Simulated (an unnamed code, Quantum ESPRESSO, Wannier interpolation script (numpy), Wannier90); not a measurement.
# ZrH: intrinsic spin Hall effect, part 3 of 3

Wanted: a Wannier model of ZrH with spin–orbit coupling and its spin Hall conductivity.

Quantum ESPRESSO and Wannier90; PBE, plane waves, spinors with spin–orbit coupling; Wannier interpolation.

So far. Step 8 (Interpolation on dense meshes): The model follows the run's bands within 1.5 eV of the Fermi energy to 5.5 meV r.m.s. and 28 meV at worst, inside the 50 and 400 meV that were set as limits. Step 8 (Interpolation on dense meshes): On the meshes from coarse to fine the spin Hall component z:xy at 300 K reads -56, -56 and -56 (hbar/e) S/cm. The last step changes it by under 1 %, so at the Fermi energy the sum has settled for this model.

## Step 9: Spin Hall conductivity by postw90

Level of this step: PBE plane-wave DFT on spinors with spin-orbit coupling, PseudoDojo norm-conserving fully relativistic potentials; Wannier interpolation, rigid bands, intrinsic parts (Wannier90).

postw90 gives one component by its own formula, as a check of size and sign.

Input file w.win:

```
(the same file with)
berry = true
berry_task = shc
shc_method = qiao
berry_kmesh = 30 30 30
shc_alpha = 1
shc_beta = 2
shc_gamma = 3
kubo_adpt_smr = false
kubo_smr_fixed_en_width = 0.05
fermi_energy_min = 11.1695
fermi_energy_max = 13.1695
fermi_energy_step = 0.1
```

On the command line:

```console
> OMP_NUM_THREADS=1 mpirun -n 4 postw90.x w > shc.out
```

Output:

```text
[excerpt: banners, tables of k-points and intermediate centres left out]
                                    SYSTEM
                                    ------
                              Lattice Vectors (Ang)
                    a_1    -1.643908   1.643908   2.504399
                    a_2     1.643908  -1.643908   2.504399
                    a_3     1.643908   1.643908  -2.504399
                   Unit Cell Volume:      27.07189  (Ang^3)
                        Reciprocal-Space Vectors (Ang^-1)
                    b_1    -0.000000   1.911051   1.254430
                    b_2     1.911051  -0.000000   1.254430
                    b_3     1.911051   1.911051  -0.000000
 *----------------------------------------------------------------------------*
 |   Site       Fractional Coordinate          Cartesian Coordinate (Ang)     |
 +----------------------------------------------------------------------------+
 | zr   1   0.00000   0.00000   0.00000   |    0.00000   0.00000   0.00000    |
 | h    1   0.75000   0.25000   0.50000   |    0.00000   1.64391   1.25220    |
 *----------------------------------------------------------------------------*
 *-------------------------------- POSTW90 -----------------------------------*
 |  Number of Wannier Functions               :                20             |
 |  Number of electrons per state             :                 1             |
 |  Scissor shift applied to conduction bands :             0.000             |
 |  Number of valence bands                   :       not defined             |
 |  Fermi energy     :      21 steps from   11.169 to   13.169 eV             |
 |  Output verbosity (1=low, 5=high)          :                 1             |
 |  Timing Level (1=low, 5=high)              :                 1             |
[... cut ...]
 +----------------------------------------------------------------------------+
 | Completeness relation is fully satisfied [Eq. (B1), PRB 56, 12847 (1997)]  |
 +----------------------------------------------------------------------------+
 |                  b_k Vectors (Ang^-1) and Weights (Ang^2)                  |
 |                  ----------------------------------------                  |
 |            No.         b_k(x)      b_k(y)      b_k(z)        w_b           |
 |            ---        --------------------------------     --------        |
 +----------------------------------------------------------------------------+
 |                           b_k Directions (Ang^-1)                          |
 |                           -----------------------                          |
 |            No.           x           y           z                         |
 |            ---        --------------------------------                     |
 +----------------------------------------------------------------------------+
 Reading restart information from file w.chk :
 written on   at 01:59:40 ... done
 Reading overlaps from w.mmn in get_AA_R
 Reading spin matrices from w.spn in get_SS_R : Created
 Reading spin matrices from w.spn in get_SHC_R : Created
 Reading overlaps from w.mmn in get_SHC_R
 Properties calculated in module  b e r r y
   * Spin Hall Conductivity
     Qiao's SHC (Phys.Rev.B 98.214402)
     Fermi energy scan
 Calculation started
 Interpolation grid: 30 30 30
 Using fixed smearing
       fixed smearing width    0.050 eV
 Output data files related to Spin Hall conductivity:
   * w-shc-fermiscan.dat
 All done: postw90 exiting
```

The job ended (4 MPI ranks of Arm Neoverse V2, shared host).

T = 0 K, mesh [30, 30, 30]. The spin Hall conductivity, z:xy by shift of the Fermi energy, zero at the Fermi energy typed for the model:

```csv
shift of the Fermi energy (eV),"spin Hall conductivity, z:xy ((hbar/e) S/cm)"
-1.000,68.4
-0.900,114
-0.800,99.4
-0.700,7.7
-0.600,-4.1
-0.500,-61
-0.400,-85.9
-0.300,-70.4
-0.200,-49
-0.100,-49.2
0.000,-52.8
0.100,-57.5
0.200,-76
0.300,-90.8
0.400,-206
0.500,-326
0.600,-439
0.700,-451
0.800,-536
0.900,-500
1.000,-421
```

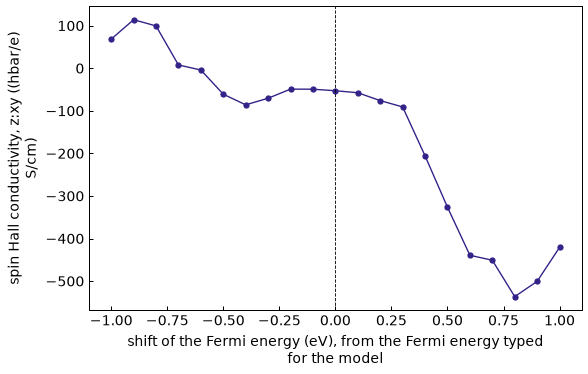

Spin Hall conductivity, z:xy against shift of the Fermi energy.

The scan is centred on the Fermi energy typed for the model. At zero temperature and on this coarse mesh it is a rough check: at zero shift it gives -52.8, and the dense sum at 300 K gave -56.2 for this component. The two also damp close pairs of states differently (0.05 and 0.02 eV), which matters where spin–orbit splittings are that small.

## Step 10: A check by hand

The volume an atom is 13.54 Å³, and its cube root, d = 2.38 Å, serves as a length scale. One conductance quantum over that length gives (e²/h)/d = 3.874×10⁻⁵ S / 2.38×10⁻⁸ cm = 1628 S/cm. The computed -56 (ħ/e) × S/cm is -0.03 of that. For a sample with a resistivity of 50 μΩ cm (σ = 2×10⁴ S/cm, a value assumed for the example) the spin Hall angle, θ = (2e/ħ) σ_s/σ, would be 2 × -56/20000 = -0.56 %; authors who leave out the factor 2 quote half of that.

## Step 11: Summary of results

```
spin Hall conductivity z:xy (spin:current,field) at 300 K                                        : -56 (hbar/e) S/cm
orbital Hall conductivity z:xy at 300 K, atom-centred L of d and f shells and p of p-block atoms : 3123 (hbar/e) S/cm
Wannier functions                                                                                : 20, miss along the path 5.5 meV r.m.s. near the Fermi energy
```

**Reading.** The spin Hall conductivity z:xy is -56 (hbar/e) S/cm, a small value. Within ±1.0 eV this spin Hall component is largest in size, about -625, with the Fermi energy shifted by 0.85 eV, and it changes sign in that range; away from zero shift the mesh wasn't checked. The largest component of the tensor is another one, x:yz with -120 on the last mesh and -119 on the one before. The curvature on the map reaches about 11 Å². Only the intrinsic part is computed; wherever there are carriers, scattering adds side-jump and skew parts of either sign. The cell comes from a database of computed structures and need not be a phase that has been made.

[Logs and program files are shortened in this print: banners, set-up blocks, solver, clock and traceback lines can be left out without a mark of their own.]

[Logs are printed without paths, hosts, clocks, repeated set-up lines and the standing remarks that a program may print on its own settings, such as how far it seeks lower states.]

[Hosts, paths, dates, database ids (printed as entryN), source tags and the programs' standing remarks are cut or masked in the printed files.]

[Where a cell is said to come from a database of computed structures, the database is the Materials Project.]

[Lattice constants of own cells that a recipe calls measured were typed without a cited source.]

[This study's Quantum ESPRESSO runs used version 7.5.]
